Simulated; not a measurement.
# Single-point calculation, with input and output: CH$_{4}$CrO$_{3}$

The run: single-point calculation of CH$_{4}$CrO$_{3}$ (Cr(CH)(OH)3). Method and program: RKS PBE-D4/def2-TZVPD.

The geometry comes from this level: PBE-D4/def2-SVP.

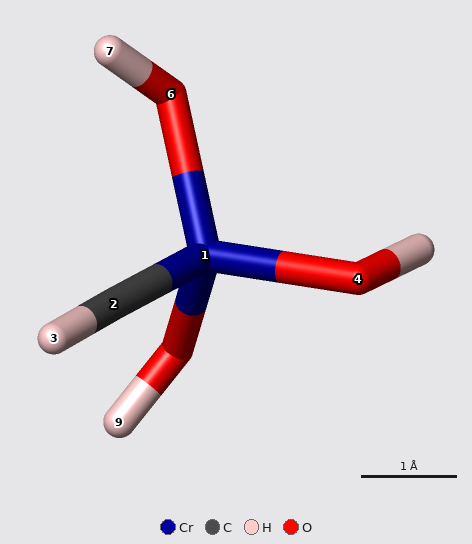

**Figure 1.** The input geometry (stick view, seen at a tilt; atoms are numbered from 1 in the order of the input). Sticks mark near contacts.

**Input file**
```yaml
crystal:
  periodic: [false, false, false]
  atoms:
    - {symbol: Cr, position_ang: [0.035085, 0.006952, -0.194468]}
    - {symbol: C, position_ang: [0.001293, -0.000427, 1.409723]}
    - {symbol: H, position_ang: [0.017365, 0.002153, 2.515480]}
    - {symbol: O, position_ang: [1.744526, 0.341173, -0.531530]}
    - {symbol: H, position_ang: [1.812689, 0.355413, -1.514580]}
    - {symbol: O, position_ang: [-1.038503, 1.281711, -0.749910]}
    - {symbol: H, position_ang: [-1.452007, 1.869048, -0.090731]}
    - {symbol: O, position_ang: [-0.479626, -1.577725, -0.751251]}
    - {symbol: H, position_ang: [-0.640832, -2.278308, -0.092723]}
basis:
  gaussian: {orbitals: def2-TZVPD, initial_orbitals: start.molden}
hamiltonian: {xc: pbe, dispersion: d4}
scf: {omitted_lower_state_checks: [starts]}
output: {orbitals: {seedname: orbitals}}
```

Run on 4 threads of Arm Neoverse V1, 95 GiB of memory available, shared host.

Run as:
```bash
dft run in.yaml --threads 4 --pin off --events-out ev --progress --plain --max-ram 3916MiB
```

**Log**
```
Functional definition: PBE
  name "PBE"
  cite "Perdew, Burke & Ernzerhof, Phys. Rev. Lett. 77, 3865 (1996) doi:10.1103/PhysRevLett.77.3865"
  parent pbe
  parameter kappa = 0.804
  parameter beta = 0.06672455060314922
  exchange = pbe_x(kappa = kappa, mu = beta*pi^2/3)
  correlation = pbe_c(beta = beta)
these checks for a lower state are left out or cut short: starts
1372 factors; their error is unknown
mean field evaluation 1: about -35655.2484 eV, gradient 1.5e1 eV
mean field evaluation 2: about -35655.6045 eV, gradient 4.7e-1 eV
mean field evaluation 4: about -35655.5820 eV, gradient 4.2e-1 eV
mean field evaluation 8: about -35655.5822 eV, gradient 2.4e-5 eV
mean field -35655.58224450 eV, -1310.3184792637 hartree, gradient 2.4e-5 eV, S^2 0.000000; 0 other end points of the search recorded, 0 dependent functions left out
reference -35655.58231009 eV, -1310.3184816740 hartree; 29, 29 occupied and 212, 212 virtual orbitals, 1372 factors
Total energy: -35655.78225970 eV, -1310.3258296867 hartree
Checks for a lower state left out: starts
```

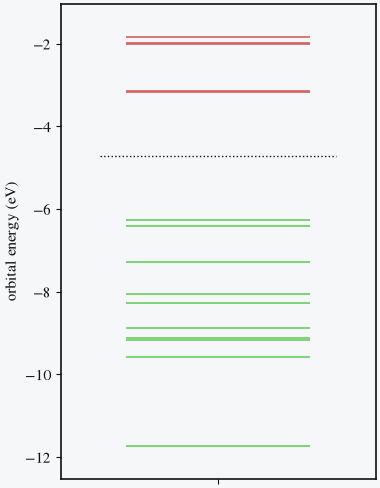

**Figure 2.** Orbital energies near the frontier; the dotted line parts filled from empty levels, and levels within 0.02 eV of each other stand side by side. Highest filled −6.28 eV, lowest empty −3.17 eV, 3.11 eV apart.

**Summary**

| quantity | value |
| --- | --- |
| outcome | converged |
| total energy | −35655.7823 eV |
| mean-field energy | −35655.5823 eV |
| dispersion energy | −0.1999 eV |
| SCF solution under orbital rotations | stable |
| HOMO | −6.28 eV |
| LUMO | −3.17 eV |
| wall time | 3.4 s (CPU time 13 s) |
| peak memory | 0.39 GiB |
